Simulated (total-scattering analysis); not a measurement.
# Disordered ZnSe: structure factor

The sample is disordered ZnSe at 1200 K, 1000 atoms in a periodic box. The method: classical molecular dynamics, Stillinger-Weber II-VI potential (Zhou et al., Phys. Rev. B 88, 085309 (2013)). The density is 4.79 g/cm³. All curves are averages over 8.0 ps. How it was made: 1000 atoms placed at random at 5.1 g/cm³, melted at 2600 K for 8 ps, cooled at 100 K/ps.

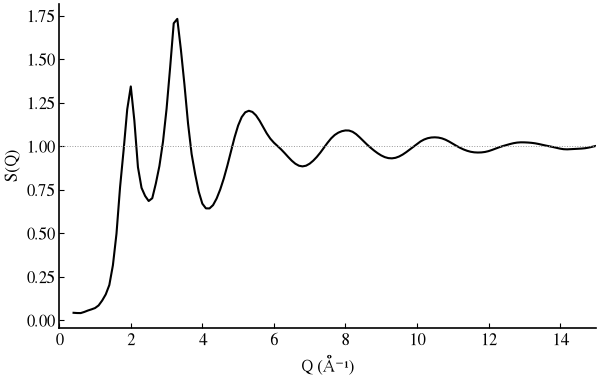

The highest peak, about 1.8, stands at 3.26 Å⁻¹. The neutron curve nearly falls on the X-ray one that is drawn, because the pairs have nearly the same weights for both. A smaller peak comes before it, at 2.0 Å⁻¹. Further peaks follow at 5.3 and 8.0 Å⁻¹, lower and lower as S(Q) settles to 1. Beyond 6 Å⁻¹ the maxima of the curve follow one another every 2.48 Å⁻¹ or so. Such a ripple comes from one sharp distance of about 2π/2.48 = 2.5 Å: the nearest Zn–Se pairs, 2.53 Å apart.

Unless a measurement is named, the values are calculated.

Measured cost: 1.7 min on 1 thread of Intel Xeon Gold 6455B (Sapphire Rapids), shared host (LAMMPS, dynamics of 71200 steps in all, ZnSe, 1000 atoms).
